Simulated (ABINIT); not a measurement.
## SnTe: phonon calculation (part 1 of 2)

System: SnTe (Pm-3m, 2 atoms in the cell).
Method: Kohn-Sham DFT of a periodic cell, PBE, JTH PAW PBE v2.0, no spin polarisation (ABINIT 10.8.3).

The structure derives from a Materials Project entry.

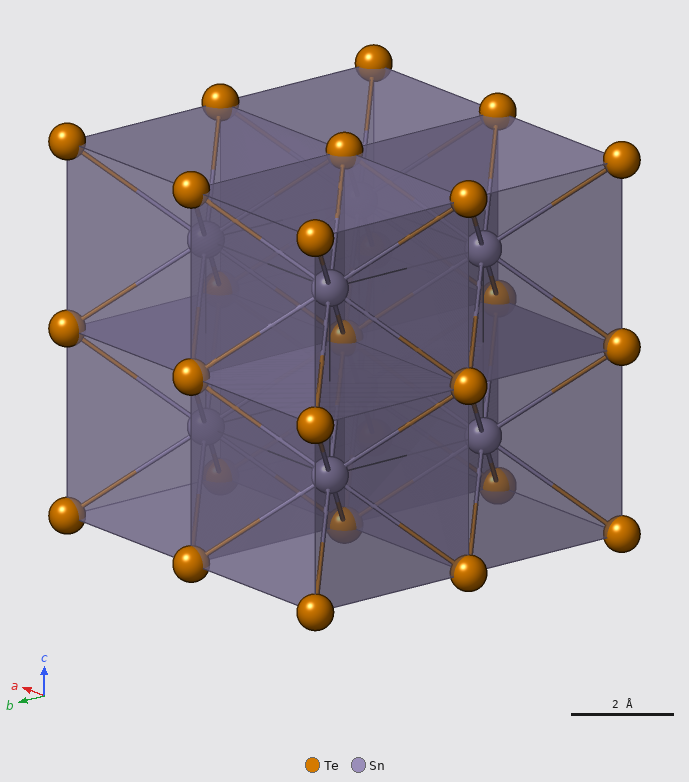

The structure (polyhedral view of the cell of the calculation, seen at an oblique angle; polyhedra are completed across the faces of the cell).

## Input file
```
ndtset 2

pp_dirpath "./"
pseudos "Te.GGA_PBE-JTH.xml, Sn.GGA_PBE-JTH.xml"

acell 3*1.0
rprim
     7.3477634522     0.0000000000     0.0000000000
     0.0000000000     7.3477634522     0.0000000000
     0.0000000000     0.0000000000     7.3477634522
ntypat 2
znucl 52 50
natom 2
typat 1 2
chkprim 0
chksymtnons 0
tolsym 1.0e-6
xred
            1/2            1/2            1/2
            0.0            0.0            0.0

ecut 22.0
pawecutdg 44.0
pawxcdev 0
ecutsm 0.5

ngkpt 8 8 8
nshiftk 1
shiftk 0.5 0.5 0.5

ixc 11

nband 18
occopt 6
tsmear 0.2 eV

nstep 80

prteig 0
prtebands 0
prtwf 0
prtden 0
prtpot 0

kptopt1 1
tolvrs1 1.0e-11
prtwf1 1
tolwfr1 1.0e-14
nbdbuf1 4
nline1 6

rfphon2 1
rfatpol2 1 2
rfdir2 1 1 1
getwfk2 1
kptopt2 2
nqpt2 1
qpt2 0.0 0.0 0.0
tolvrs2 1.0e-8
```

## File mrgddb.in
```
merged_DDB
SnTe
2
runo_DS1_DDB
runo_DS2_DDB
```

## File anaddb.abi
```
ddb_filepath "merged_DDB"
output_file "anaddb.abo"
outdata_prefix "ana"
asr 1
chneut 0
dipdip 0
dieflag 0
enunit 0
eivec 1
nph1l 1
qph1l 0.0 0.0 0.0 1.0
```

Launched with:
```bash
abinit run.abi > log 2>&1
mrgddb < mrgddb.in > mrgddb.log 2>&1
anaddb anaddb.abi > anaddb.log 2>&1
```

## Log
```
.Version 10.8.3 of ABINIT
 DATASET    1 : space group Pm -3 m (#221); Bravais cP (primitive cubic)
================================================================================
 Values of the parameters that define the memory need for DATASET  1.
     intxc =       0    ionmov =       0      iscf =      17    lmnmax =      18
     lnmax =       6     mgfft =      32  mpssoang =       3    mqgrid =    3001
     natom =       2  nloc_mem =       2    nspden =       1   nspinor =       1
    nsppol =       1      nsym =      48    n1xccc =       1    ntypat =       2
    occopt =       6   xclevel =       2
       mpw =        1970          nfft =       32768          nkpt =          20
 PAW method is used; the additional fine FFT grid is defined by:
   mgfftf=        45    nfftf =     91125
================================================================================
================================================================================

 DATASET    2 : space group Pm -3 m (#221); Bravais cP (primitive cubic)
================================================================================
 Values of the parameters that define the memory need for DATASET  2 (RF).
     intxc =       0      iscf =       7    lmnmax =      18     lnmax =       6
     mgfft =      32  mpssoang =       3    mqgrid =    3001     natom =       2
  nloc_mem =       2    nspden =       1   nspinor =       1    nsppol =       1
      nsym =      48    n1xccc =       1    ntypat =       2    occopt =       6
   xclevel =       2
      nfft =       32768          nkpt =         256
================================================================================
================================================================================

--------------------------------------------------------------------------------
------------- Echo of variables that govern the present computation ------------
--------------------------------------------------------------------------------
 -outvars: echo values of preprocessed input variables --------
            acell      1.0000000000E+00  1.0000000000E+00  1.0000000000E+00 Bohr
              amu      1.27600000E+02  1.18710000E+02
          chkprim           0
      chksymtnons           0
             ecut      2.20000000E+01 Hartree
           ecutsm      5.00000000E-01 Hartree
           getwfk1          0
           getwfk2          1
             iscf1         17
             iscf2          7
              ixc          11
           jdtset        1    2
                       outvar_i_n : Printing only first  50 k-points.
           kptopt1          1
           kptopt2          2
         kptrlatt        8    0    0      0    8    0      0    0    8
          kptrlen      5.87821076E+01
            natom           2
            nband1         18
            nband2         18
           nbdbuf1          4
           nbdbuf2          2
           ndtset           2
            ngfft          32      32      32
          ngfftdg          45      45      45
             nkpt1         20
             nkpt2        256
            nline1          6
            nline2          4
             nqpt1          0
             nqpt2          1
            nstep          80
             nsym          48
           ntypat           2
                       prtocc : prtvol=0, do not print more k-points.
           occopt           6
        optdriver1          0
        optdriver2          1
        pawecutdg      4.40000000E+01 Hartree
         pawxcdev           0
           prtden           0
        prtebands           0
           prteig           0
            prtwf1          1
            prtwf2          0
           rfphon1          0
           rfphon2          1
            rprim      7.3477634522E+00  0.0000000000E+00  0.0000000000E+00
                       0.0000000000E+00  7.3477634522E+00  0.0000000000E+00
                       0.0000000000E+00  0.0000000000E+00  7.3477634522E+00
           shiftk      5.00000000E-01  5.00000000E-01  5.00000000E-01
          spgroup         221
           tolsym      1.00000000E-06
           tolvrs1     1.00000000E-11
           tolvrs2     1.00000000E-08
           tolwfr1     1.00000000E-14
           tolwfr2     0.00000000E+00
           tsmear      7.34986444E-03 Hartree
            typat      1  2
           useylm           1
                       outvars : Printing only first  50 k-points.
           xangst      1.9441344837E+00  1.9441344837E+00  1.9441344837E+00
                       0.0000000000E+00  0.0000000000E+00  0.0000000000E+00
            xcart      3.6738817261E+00  3.6738817261E+00  3.6738817261E+00
                       0.0000000000E+00  0.0000000000E+00  0.0000000000E+00
             xred      5.0000000000E-01  5.0000000000E-01  5.0000000000E-01
                       0.0000000000E+00  0.0000000000E+00  0.0000000000E+00
            znucl       52.00000   50.00000

================================================================================

 chkinp: Checking input parameters for consistency, jdtset=   1.

 chkinp: Checking input parameters for consistency, jdtset=   2.

================================================================================
== DATASET  1 ==================================================================

--- !DatasetInfo
iteration_state: {dtset: 1, }
dimensions: {natom: 2, nkpt: 20, mband: 18, nsppol: 1, nspinor: 1, nspden: 1, mpw: 1970, }
cutoff_energies: {ecut:  22.0, pawecutdg:  44.0, }
electrons: {nelect:   2.00000000E+01, charge:   0.00000000E+00, occopt:   6.00000000E+00, tsmear:   7.34986444E-03, }
meta: {optdriver: 0, ionmov: 0, optcell: 0, iscf: 17, paral_kgb: 0, }
...

 Exchange-correlation functional for the present dataset will be:
  GGA: Perdew-Burke-Ernzerhof functional - ixc=11
  J.P.Perdew, K.Burke, M.Ernzerhof, PRL 77, 3865 (1996)

 Real(R)+Recip(G) space primitive vectors, cartesian coordinates (Bohr,Bohr^-1):
 R(1)=  7.3477635  0.0000000  0.0000000  G(1)=  0.1360958  0.0000000  0.0000000
 R(2)=  0.0000000  7.3477635  0.0000000  G(2)=  0.0000000  0.1360958  0.0000000
 R(3)=  0.0000000  0.0000000  7.3477635  G(3)=  0.0000000  0.0000000  0.1360958
 Unit cell volume ucvol=  3.9670301E+02 bohr^3
 Angles (23,13,12)=  9.00000000E+01  9.00000000E+01  9.00000000E+01 degrees

 Coarse grid specifications (used for wave-functions):

 getcut: wavevector=  0.0000  0.0000  0.0000  ngfft=  32  32  32
         ecut(hartree)=     22.000   => boxcut(ratio)=   2.06262

 Fine grid specifications (used for densities):

 getcut: wavevector=  0.0000  0.0000  0.0000  ngfft=  45  45  45
         ecut(hartree)=     44.000   => boxcut(ratio)=   2.00542

--- Pseudopotential description ------------------------------------------------
- pspini: atom type   1  psp file is ./Te.GGA_PBE-JTH.xml
 Pseudopotential format is: paw10
 basis_size (lnmax)=  4 (lmn_size=  8), orbitals=   0   0   1   1
 Spheres core radius: rc_sph= 2.31107438
 Shapefunction is SIN type: shapef(r)=[sin(pi*r/rshp)/(pi*r/rshp)]**2
 Radius for shape functions =  2.10488624
 Compensation charge density is not taken into account in XC energy/potential

- pspini: atom type   2  psp file is ./Sn.GGA_PBE-JTH.xml
 Pseudopotential format is: paw10
 basis_size (lnmax)=  6 (lmn_size= 18), orbitals=   0   0   1   1   2   2
 Spheres core radius: rc_sph= 2.51086398
 Shapefunction is BESSEL type: shapef(r,l)=aa(1,l)*jl(q(1,l)*r)+aa(2,l)*jl(q(2,l)*r)
 Radius for shape functions =  1.40702157
 Compensation charge density is not taken into account in XC energy/potential

   2.71771569E+03                                ecore*ucvol(ha*bohr**3)
--------------------------------------------------------------------------------

================================================================================

--- !BeginCycle
iteration_state: {dtset: 1, }
solver: {iscf: 17, nstep: 80, nline: 6, wfoptalg: 10, }
tolerances: {tolwfr: 1.00E-14, tolvrs: 1.00E-11, }
...

     iter   Etot(hartree)      deltaE(h)  residm     nres2
 ETOT  1  -77.950213226535    -7.795E+01 1.935E-01 6.518E-01
 ETOT  2  -78.038930129418    -8.872E-02 1.175E-05 4.294E-02
 ETOT  3  -78.038956142645    -2.601E-05 9.565E-07 9.787E-03
 ETOT  4  -78.038982699280    -2.656E-05 8.392E-08 1.284E-04
 ETOT  5  -78.038983053359    -3.541E-07 4.023E-09 2.617E-05
 ETOT  6  -78.038983093526    -4.017E-08 2.887E-10 6.264E-07
 ETOT  7  -78.038983094729    -1.203E-09 1.489E-11 2.331E-08
 ETOT  8  -78.038983094696     3.240E-11 7.727E-13 1.442E-09
 ETOT  9  -78.038983094705    -8.612E-12 1.249E-13 6.009E-11
 ETOT 10  -78.038983094704     6.679E-13 3.043E-14 3.166E-12
 ETOT 11  -78.038983094705    -7.958E-13 9.962E-15 3.645E-13

 At SCF step   11  max residual=  9.96E-15 < tolwfr=  1.00E-14 AND nres2   =  3.64E-13 < tolvrs=  1.00E-11 =>converged.

 Cartesian components of stress tensor (hartree/bohr^3)
  sigma(1 1)=  3.55303336E-06  sigma(3 2)=  0.00000000E+00
  sigma(2 2)=  3.55303336E-06  sigma(3 1)=  0.00000000E+00
  sigma(3 3)=  3.55303336E-06  sigma(2 1)=  0.00000000E+00

--- !ResultsGS
iteration_state: {dtset: 1, }
comment   : Summary of ground state results
lattice_vectors:
- [  7.3477635,   0.0000000,   0.0000000, ]
- [  0.0000000,   7.3477635,   0.0000000, ]
- [  0.0000000,   0.0000000,   7.3477635, ]
lattice_lengths: [   7.34776,    7.34776,    7.34776, ]
lattice_angles: [ 90.000,  90.000,  90.000, ] # degrees, (23, 13, 12)
lattice_volume:   3.9670301E+02
convergence: {deltae: -7.958E-13, res2:  3.645E-13, residm:  9.962E-15, diffor: null, }
etotal    :  -7.80389831E+01
entropy   :   0.00000000E+00
fermie    :  -4.13863421E-02
cartesian_stress_tensor: # hartree/bohr^3
- [  3.55303336E-06,   0.00000000E+00,   0.00000000E+00, ]
- [  0.00000000E+00,   3.55303336E-06,   0.00000000E+00, ]
- [  0.00000000E+00,   0.00000000E+00,   3.55303336E-06, ]
pressure_GPa:  -1.0453E-01
xred      :
- [  5.0000E-01,   5.0000E-01,   5.0000E-01, Te]
- [  0.0000E+00,   0.0000E+00,   0.0000E+00, Sn]
cartesian_forces: # hartree/bohr
- [ -0.00000000E+00,  -0.00000000E+00,  -0.00000000E+00, ]
- [ -0.00000000E+00,  -0.00000000E+00,  -0.00000000E+00, ]
force_length_stats: {min:   0.00000000E+00, max:   0.00000000E+00, mean:   0.00000000E+00, }
...

 Integrated electronic density in atomic spheres:
 ------------------------------------------------
 Atom  Sphere_radius  Integrated_density
    1        2.31107          3.05305184
    2        2.51086         11.74932955

================================================================================

 ----iterations are completed or convergence reached----
```

The PBE phonon run behind this took 2 min on one thread of Intel Xeon Platinum 8488C (Sapphire Rapids). The host was shared, so the time is rough.
